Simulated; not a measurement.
# BN (singlet): inputs that go wrong at distance B1–N2 = 1.028 Å

3 inputs are run for BN (singlet) as typed; the log has to tell whether the result can be used and what must change.

Program: an electronic-structure code, Gaussian basis. Level of theory: the settings change from run to run. These are calculated values, not measurements.

23 further runs of the same task are left out: 2 for a known fault of the program, 16 that didn't finish, 5 set aside as unsound or not needed.

### 1 What is computed

The geometry derives from a PBE0/def2-TZVP stationary point (not a proven minimum). One bond is set to the value named and the two fragments are kept rigid.

2 atoms, charge 0, spin multiplicity 1.

Atoms are counted from 1 here; the program's logs count them from 0.

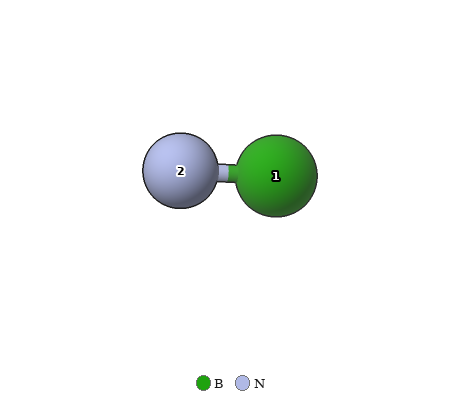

The geometry (boron green, nitrogen light blue); atoms are numbered from 1 in the order of the file.

### 2 Input 1

Input file in.yaml:

```yaml
crystal:
  periodic: [false, false, false]
  atoms:
    - {symbol: B, position_ang: [0.000000, 0.000000, 0.000000]}
    - {symbol: N, position_ang: [0.000000, 0.000000, 1.028000]}
basis:
  gaussian: {orbitals: aug-cc-pVDZ}
magnetization: {spin_polarized: false}
correlation: {method: ccsd_t, frozen_orbitals: {B: 9}}
output: {forces: true}
```

Started as:

```
$ dft run in.yaml --threads 1 --pin off --events-out ev --progress --plain --max-ram 2393MiB
```

Log:

```text
Functional definition: HF
  name "HF"
  cite "Fock, Z. Phys. 61, 126 (1930) doi:10.1007/BF01340294"
  parent pbe
  exchange = exact_x
  correlation = 0
Error: "frozen_orbitals" has no count for N
```

Wall time 0.03 s (1 thread of Arm Neoverse V2, shared host).

What is wrong: The run was refused. The frozen-orbital counts are incomplete or too large. Cure: leave frozen_orbitals out, or give each element a count that its core has.

### 3 Input 2

Input file in.yaml:

```yaml
crystal:
  periodic: [false, false, false]
  atoms:
    - {symbol: B, position_ang: [0.000000, 0.000000, 0.000000]}
    - {symbol: N, position_ang: [0.000000, 0.000000, 1.028000]}
basis:
  gaussian: {orbitals: 6-31G}
hamiltonian: {xc: r2scan}
correlation: {method: sc_nevpt2, electrons: all, active_space: {window: {electrons: 2, orbitals: 2}}}
scf: {lower_state_search: full}
```

The command is unchanged.

Log:

```text
Error: invalid value for `correlation.active_space`: it starts from restricted Hartree–Fock orbitals; set hamiltonian.xc: hf without magnetization.spin_polarized
```

Run time: 0.03 s. Hardware: 1 thread of Arm Neoverse V2, shared host.

What is wrong: The run was refused. An active space is asked on a functional's orbitals. Cure: start from Hartree-Fock.

### 4 Input 3

Input file in.yaml:

```yaml
crystal:
  periodic: [false, false, false]
  atoms:
    - {symbol: B, position_ang: [0.000000, 0.000000, 0.000000]}
    - {symbol: N, position_ang: [0.000000, 0.000000, 1.028000]}
basis:
  gaussian: {orbitals: def2-mTZVP}
magnetization: {spin_polarized: false, initial_magnetization: 1}
correlation: {active_space: {window: {electrons: 2, orbitals: 7}}}
```

Launched as before.

Log:

```text
Error: a molecule whose nuclei and cores have a total charge of 12 cannot have a net charge of 0 together with 1 unpaired electrons
```

Run time: 0.03 s. Hardware: 1 thread of Arm Neoverse V2, shared host.

What is wrong: The run was refused. The number of unpaired electrons doesn't fit the electron count. Cure: make charge and initial_magnetization agree.

### 5 Summary

| input | level | ended | cause | time |
| --- | --- | --- | --- | --- |
| 1 | CCSD(T) on RHF/aug-cc-pVDZ | refused | the frozen-orbital counts are incomplete or too large | 0.03 s |
| 2 | NEVPT2(2,2)/6-31G | refused | an active space is asked on a functional's orbitals | 0.03 s |
| 3 | CASSCF(2,7)/def2-mTZVP | refused | the number of unpaired electrons doesn't fit the electron count | 0.03 s |

3 refused.
